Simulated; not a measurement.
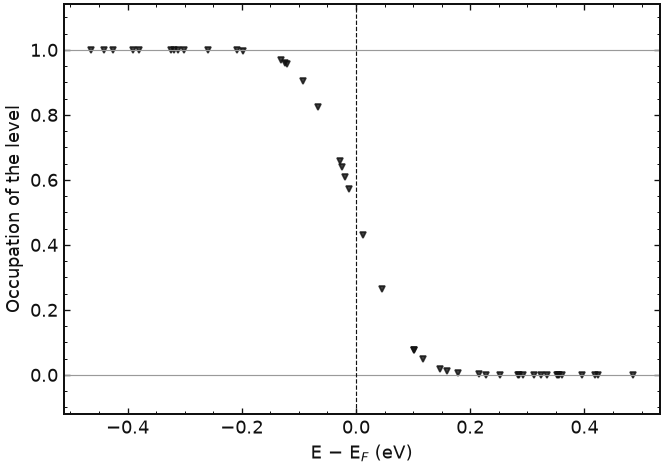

Occupations of the one-electron levels of the k mesh against their energy, from a run on Li, space group Im-3m, 1 atom in the cell, with the program.

Name the smearing function and its width.

Gaussian smearing with a width of 0.1 eV. The occupations stay between 0 and 1 and die off fast, as an error function; the slope at the Fermi level is 1/(√π × width).

Run time: the run behind this took 8 s on one thread of Arm Neoverse V2. The host was shared, and the program was a development build.
